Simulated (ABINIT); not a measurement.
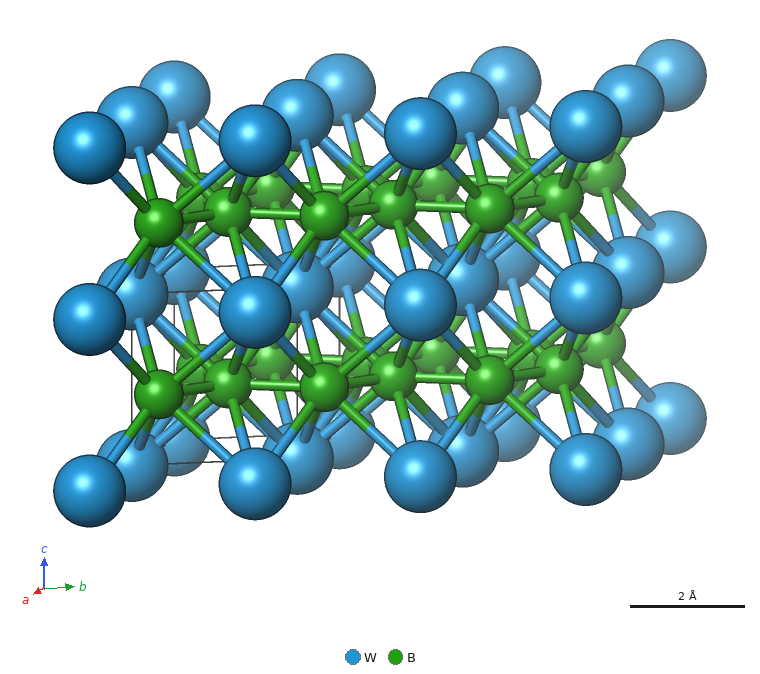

The structure (ball-and-stick view of the cell of the calculation, repeated 2 × 3 × 2, seen slightly off an axis). Near neighbours in the crystal (not all of them lie inside the picture): W has 12 B at 2.32 Å; B has 3 B at 1.74 Å and 6 W at 2.32 Å.

# Optical-spectrum calculation of WB$_{2}$ (part 1 of 2)

WB$_{2}$ (P6/mmm, 3 atoms in the cell), computed with Kohn-Sham DFT of a periodic cell, PBEsol, PseudoDojo NC SR PBEsol v0.4.1 standard, no spin polarisation (ABINIT 10.8.3).

The structure derives from an entry of the Crystallography Open Database.

Input
```
# Datasets
ndtset 3

# Pseudopotentials
pp_dirpath "./"
pseudos "W.upf, B.upf"

# Structure
acell 3*1.0 Angstrom
rprim
     3.0200000000     0.0000000000     0.0000000000
    -1.5100000000     2.6153967194     0.0000000000
     0.0000000000     0.0000000000     3.0500000000
ntypat 2
znucl 74 5
natom 3
typat 1 2 2
xred
            0.0            0.0            0.0
            2/3            1/3            1/2
            1/3            2/3            1/2

# Plane-wave basis
ecut 34.0

# k points
ngkpt 12 12 10
nshiftk 1
shiftk 0.0 0.0 0.5
istwfk *1

# Exchange and correlation
ixc -116133

# Bands and occupations
occopt 3
tsmear 0.00183747

# SCF cycle
nstep 80

# Output
iomode 3
prteig 0
prtebands 0

# Dataset 1: ground state
nband1 14
tolvrs1 1.0e-12
prtden1 1
prtwf1 0
kptopt1 1

# Dataset 2: empty bands at fixed density
iscf2 -3
getden2 1
nband2 20
nbdbuf2 4
tolwfr2 1.0e-12
nstep2 120
prtden2 0
kptopt2 1

# Dataset 3: wave functions and velocity matrix elements in the full zone
optdriver3 8
wfk_task3 "wfk_optics_fullbz"
getwfk3 2
nband3 16
kptopt3 1
prtevk3 1
inclvkb3 2
```

File optic.abi
```
&FILES
 ddkfile_1 = 'runo_DS3_1_EVK.nc',
 ddkfile_2 = 'runo_DS3_2_EVK.nc',
 ddkfile_3 = 'runo_DS3_3_EVK.nc',
 wfkfile = 'runo_DS3_WFK.nc'
/
&PARAMETERS
 broadening = 0.007350,
 domega = 0.002,
 maxomega = 0.8,
 scissor = 0.000000,
 tolerance = 0.002
/
&COMPUTATIONS
 num_lin_comp = 2,
 lin_comp = 11,33,
 num_nonlin_comp = 0
/
```

Launch command:
```bash
abinit run.abi > log 2>&1
optic optic.abi > optic.log 2>&1
```

What the program printed
```
.Version 10.8.3 of ABINIT
 DATASET    1 : space group P6/m m m (#191); Bravais hP (primitive hexag.)
================================================================================
 Values of the parameters that define the memory need for DATASET  1.
     intxc =       0    ionmov =       0      iscf =       7    lmnmax =       8
     lnmax =       8     mgfft =      32  mpssoang =       4    mqgrid =    3001
     natom =       3  nloc_mem =       1    nspden =       1   nspinor =       1
    nsppol =       1      nsym =      24    n1xccc =    2501    ntypat =       2
    occopt =       3   xclevel =       2
       mpw =        1560          nfft =       28800          nkpt =          95
================================================================================
================================================================================

 DATASET    2 : space group P6/m m m (#191); Bravais hP (primitive hexag.)
================================================================================
 Values of the parameters that define the memory need for DATASET  2.
     intxc =       0    ionmov =       0      iscf =      -3    lmnmax =       8
     lnmax =       8     mgfft =      32  mpssoang =       4    mqgrid =    3001
     natom =       3  nloc_mem =       1    nspden =       1   nspinor =       1
    nsppol =       1      nsym =      24    n1xccc =    2501    ntypat =       2
    occopt =       3   xclevel =       2
       mpw =        1560          nfft =       28800          nkpt =          95
================================================================================
================================================================================

 DATASET    3 : space group P6/m m m (#191); Bravais hP (primitive hexag.)
================================================================================
 Values of the parameters that define the memory need for DATASET  3.
     intxc =       0    ionmov =       0      iscf =       7    lmnmax =       8
     lnmax =       8     mgfft =      32  mpssoang =       4    mqgrid =    3001
     natom =       3  nloc_mem =       1    nspden =       1   nspinor =       1
    nsppol =       1      nsym =      24    n1xccc =    2501    ntypat =       2
    occopt =       3   xclevel =       2
       mpw =        1560          nfft =       28800          nkpt =          95
================================================================================
================================================================================

--------------------------------------------------------------------------------
------------- Echo of variables that govern the present computation ------------
--------------------------------------------------------------------------------
 -outvars: echo values of preprocessed input variables --------
            acell      1.8897261259E+00  1.8897261259E+00  1.8897261259E+00 Bohr
              amu      1.83850000E+02  1.08110000E+01
             ecut      3.40000000E+01 Hartree
           getden1          0
           getden2          1
           getden3          0
           getwfk1          0
           getwfk2          0
           getwfk3          2
             iscf1          7
             iscf2         -3
             iscf3          7
              ixc     -116133
           jdtset        1    2    3
                       outvar_i_n : Printing only first  50 k-points.
         kptrlatt       12    0    0      0   12    0      0    0   10
          kptrlen      5.76366468E+01
            natom           3
            nband1         14
            nband2         20
            nband3         16
           nbdbuf1          0
           nbdbuf2          4
           nbdbuf3          0
           ndtset           3
            ngfft          30      30      32
             nkpt          95
            nstep1         80
            nstep2        120
            nstep3         80
             nsym          24
           ntypat           2
                       prtocc : prtvol=0, do not print more k-points.
                       prtocc : prtvol=0, do not print more k-points.
                       prtocc : prtvol=0, do not print more k-points.
           occopt           3
        optdriver1          0
        optdriver2          0
        optdriver3          8
           prtden1          1
           prtden2          0
           prtden3          1
        prtebands           0
           prteig           0
           prtevk1          0
           prtevk2          0
           prtevk3          1
            prtwf1          0
            prtwf2          1
            prtwf3          1
            rprim      3.0200000000E+00  0.0000000000E+00  0.0000000000E+00
                      -1.5100000000E+00  2.6153967194E+00  0.0000000000E+00
                       0.0000000000E+00  0.0000000000E+00  3.0500000000E+00
           shiftk      0.00000000E+00  0.00000000E+00  5.00000000E-01
          spgroup         191
           tolvrs1     1.00000000E-12
           tolvrs2     0.00000000E+00
           tolvrs3     0.00000000E+00
           tolwfr1     0.00000000E+00
           tolwfr2     1.00000000E-12
           tolwfr3     0.00000000E+00
           tsmear      1.83747000E-03 Hartree
            typat      1  2  2
         wfk_task1          0
         wfk_task2          0
         wfk_task3          7
                       outvars : Printing only first  50 k-points.
           xangst      0.0000000000E+00  0.0000000000E+00  0.0000000000E+00
                       1.5100000000E+00  8.7179890647E-01  1.5250000000E+00
                       2.2452737528E-17  1.7435978129E+00  1.5250000000E+00
            xcart      0.0000000000E+00  0.0000000000E+00  0.0000000000E+00
                       2.8534864501E+00  1.6474611701E+00  2.8818323420E+00
                       4.2429524704E-17  3.2949223402E+00  2.8818323420E+00
             xred      0.0000000000E+00  0.0000000000E+00  0.0000000000E+00
                       6.6666666667E-01  3.3333333333E-01  5.0000000000E-01
                       3.3333333333E-01  6.6666666667E-01  5.0000000000E-01
            znucl       74.00000    5.00000

================================================================================

 chkinp: Checking input parameters for consistency, jdtset=   1.

 chkinp: Checking input parameters for consistency, jdtset=   2.

 chkinp: Checking input parameters for consistency, jdtset=   3.

================================================================================
== DATASET  1 ==================================================================

--- !DatasetInfo
iteration_state: {dtset: 1, }
dimensions: {natom: 3, nkpt: 95, mband: 14, nsppol: 1, nspinor: 1, nspden: 1, mpw: 1560, }
cutoff_energies: {ecut:  34.0, pawecutdg:  -1.0, }
electrons: {nelect:   2.00000000E+01, charge:   0.00000000E+00, occopt:   3.00000000E+00, tsmear:   1.83747000E-03, }
meta: {optdriver: 0, ionmov: 0, optcell: 0, iscf: 7, paral_kgb: 0, }
...

 Real(R)+Recip(G) space primitive vectors, cartesian coordinates (Bohr,Bohr^-1):
 R(1)=  5.7069729  0.0000000  0.0000000  G(1)=  0.1752242  0.1011658  0.0000000
 R(2)= -2.8534865  4.9423835  0.0000000  G(2)=  0.0000000  0.2023315  0.0000000
 R(3)=  0.0000000  0.0000000  5.7636647  G(3)=  0.0000000  0.0000000  0.1735007
 Unit cell volume ucvol=  1.6257021E+02 bohr^3
 Angles (23,13,12)=  9.00000000E+01  9.00000000E+01  1.20000000E+02 degrees

 getcut: wavevector=  0.0000  0.0000  0.0000  ngfft=  30  30  32
         ecut(hartree)=     34.000   => boxcut(ratio)=   2.00416

--- Pseudopotential description ------------------------------------------------
- pspini: atom type   1  psp file is ./W.upf
  74.00000  14.00000  180301                  znucl, zion, pspdat
12 -116133 3 -1 1396                          pspcod,pspxc,lmax,lloc,mmax
     nproj     2     2     2     2

- pspini: atom type   2  psp file is ./B.upf
   5.00000   3.00000  180301                  znucl, zion, pspdat
12 -116133 1 -1 1534                          pspcod,pspxc,lmax,lloc,mmax
     nproj     2     2     0     0

   3.58335207E+02                                ecore*ucvol(ha*bohr**3)
--------------------------------------------------------------------------------

================================================================================

--- !BeginCycle
iteration_state: {dtset: 1, }
solver: {iscf: 7, nstep: 80, nline: 4, wfoptalg: 0, }
tolerances: {tolvrs: 1.00E-12, }
...

     iter   Etot(hartree)      deltaE(h)  residm     vres2
 ETOT  1  -81.549912775122    -8.155E+01 1.482E-01 5.601E+02
 ETOT  2  -81.575142115553    -2.523E-02 9.175E-02 5.539E+02
 ETOT  3  -81.709825829972    -1.347E-01 7.914E-02 1.520E-01
 ETOT  4  -81.709960563293    -1.347E-04 1.479E-02 2.763E-02
 ETOT  5  -81.709967310294    -6.747E-06 4.816E-03 8.076E-05
 ETOT  6  -81.709967338431    -2.814E-08 8.799E-03 5.795E-06
 ETOT  7  -81.709967340144    -1.714E-09 5.807E-03 3.594E-08
 ETOT  8  -81.709967340174    -2.925E-11 6.518E-03 3.816E-09
 ETOT  9  -81.709967340176    -2.061E-12 2.702E-03 4.568E-12
 ETOT 10  -81.709967340176    -2.984E-13 2.515E-03 7.641E-14

 At SCF step   10       vres2   =  7.64E-14 < tolvrs=  1.00E-12 =>converged.

 Cartesian components of stress tensor (hartree/bohr^3)
  sigma(1 1)= -8.52771356E-04  sigma(3 2)=  0.00000000E+00
  sigma(2 2)= -8.52771356E-04  sigma(3 1)=  0.00000000E+00
  sigma(3 3)= -1.38586421E-03  sigma(2 1)=  0.00000000E+00
```
